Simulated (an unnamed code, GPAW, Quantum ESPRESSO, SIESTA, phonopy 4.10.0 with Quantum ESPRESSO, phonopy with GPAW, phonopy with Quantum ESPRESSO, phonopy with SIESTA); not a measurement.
## CaS (Oldhamite): vibrational entropy S against temperature, fitted and tested on a withheld row

The database entry behind the starting cell differs from later determinations by our own check (0.1 to 0.3 % short, probably kX units), so it need not match the best structure at ambient conditions.

System: CaS (Oldhamite), 1 Ca and 1 S in the cell, space group Fm-3m. Cell as run: a = 3.934, b = 3.934, c = 3.934 Å, angles 60.0, 60.0, 60.0°, 2 atoms.

Method: DFT LDA, scalar-relativistic, plane waves, JTH PAW pseudopotentials (phonopy 4.10.0 with Quantum ESPRESSO 7.5). Settings shared by all rows: X LDA, P JTH PAW, cutoff 40 Ry, smearing width 0.002 Ry, 4×4×4 k-mesh, own relaxed cell on, 2×2×2 supercell, displacement 0.01 Å, n displaced cells 2. These are harmonic frequencies at zero temperature: anharmonic shifts and linewidths and thermal expansion are left out. The q mesh stands for a supercell only 7.9 Å across, so branches between the solved wavevectors are rough.

Harmonic thermodynamic functions per atom, summed by phonopy over a mesh off the zone centre; melting is ignored.

The table, with one value held back:

```
temperature (K)  vibrational entropy S (J/mol-atom/K)
              0                                  0.00
             50                                  1.10
            100                                  6.50
            200                                 18.40
            300                                 27.29
            400                                 34.01
            500                                 39.37
            600                                     ?
            700                                 47.57
            800                                 50.86
            900                                 53.76
           1000                                 56.37
```

Q: Choose a law, fit it, and give the withheld vibrational entropy S (temperature = 600 K).

**Law.** At high temperature the harmonic entropy is S = 3R [ln(T/θ₀) + 1] + b/T², with kθ₀ the geometric mean of ħω, so S − 3R ln T is a straight line in 1/T² (3R = 24.943 J/(mol K), T in K). Only rows from 300 K up are used. In symbols, S − 3R ln T = c0 + c1 (10⁴/T²), with vibrational entropy S in J/mol-atom/K.

**Fit.** Least squares on 7 rows: the means are 0.0388556 for 10⁴/T² and -115.661 for S − 3R ln T; the sums about the means are Sxx = 0.00819644 and Sxy = 0.0772111. So c1 = Sxy/Sxx = 9.4201 and c0 = -115.661 − c1 × 0.0388556 = -116.027.

```
temperature (K)    10⁴/T²  S − 3R ln T  computed     fit  computed − fit
            300   0.11111    -114.9817     27.29  27.291          -0.001
            400    0.0625    -115.4375     34.01  34.009           0.001
            500      0.04    -115.6435     39.37  39.363           0.007
            700  0.020408    -115.8362     47.57  47.571          -0.001
            800  0.015625    -115.8769     50.86  50.857           0.003
            900  0.012346    -115.9149     53.76  53.764          -0.004
           1000      0.01    -115.9329     56.37  56.370           0.000
```

The intercept is 3R (1 − ln θ₀), so θ₀ = exp(1 − c0/3R) = 285 K, or 198 cm⁻¹.

**Prediction.** At temperature = 600 K, 10⁴/T² = 0.027778, the fit gives S − 3R ln T = -115.7653, so the law predicts 43.796 J/mol-atom/K. The computed value is 43.80 J/mol-atom/K, within one unit of its last digit of the prediction. The row lies between fitted rows, so this is an interpolation.

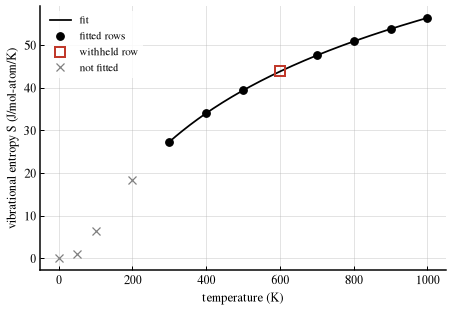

The rows, the fitted law and the withheld row.

Run time: 4.5 min on 4 threads of Arm Neoverse V2, shared host (Quantum ESPRESSO, forces on displaced supercells, LDA, CaS, 2 atoms in the unit cell, k-mesh 4×4×4, supercell 2×2×2).

[Host names and launcher messages were left out of these logs when they were recorded.]

[Logs are printed without paths, hosts, clocks, repeated set-up lines and the standing remarks that a program may print on its own settings, such as how far it seeks lower states.]

[Hosts, paths, dates, database ids (printed as entryN), source tags and the programs' standing remarks are cut or masked in the printed files.]
